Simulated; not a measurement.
# 1T-MnO₂ bilayer: density of states by spin

1T-MnO₂ bilayer; a = 2.857 Å in the plane. Computed with LDA+U (a plane-wave cutoff of 420 eV and 12 × 12 × 1 k-points). An effective U acts on Mn d (3.9 eV). Moments: Mn 2.7 μB, all in one direction. Other orders can lie lower. The curves are smoothed (Gaussian, σ = 0.13 eV).

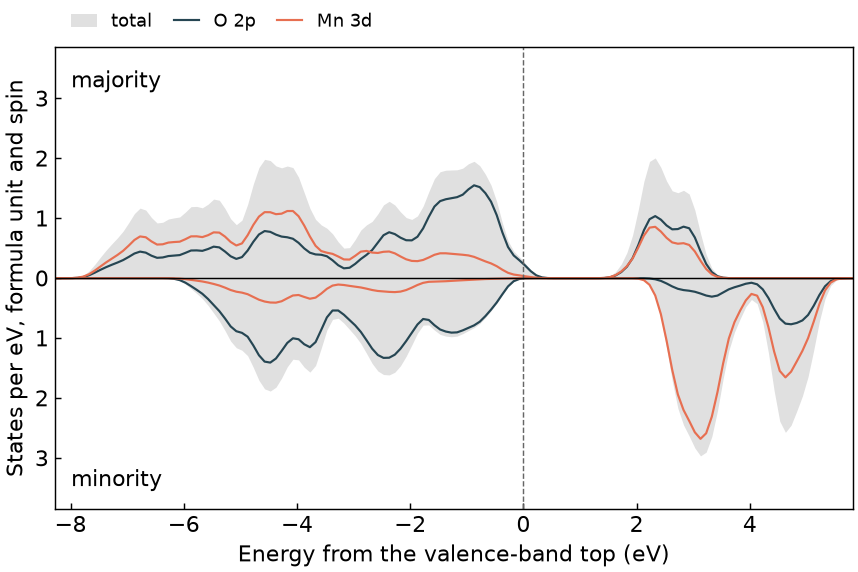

The net spin moment, the surplus of filled majority states, is 3.00 μB per formula unit. The gap is 1.8 eV wide, both spins counted. Averaged over filled and empty states, the Mn 3d states of the two spins are centred at −3.5 and 1.8 eV, an exchange splitting of 5.3 eV, to which U adds.

The run (SCF, states at listed k-points, fields at the nuclei and DOS, LDA+U, spin-polarised, MnO2, 6 atoms, k-mesh 12×12×1, cutoff 420 eV) took 19 s on 4 threads of Arm Neoverse V1, shared host.
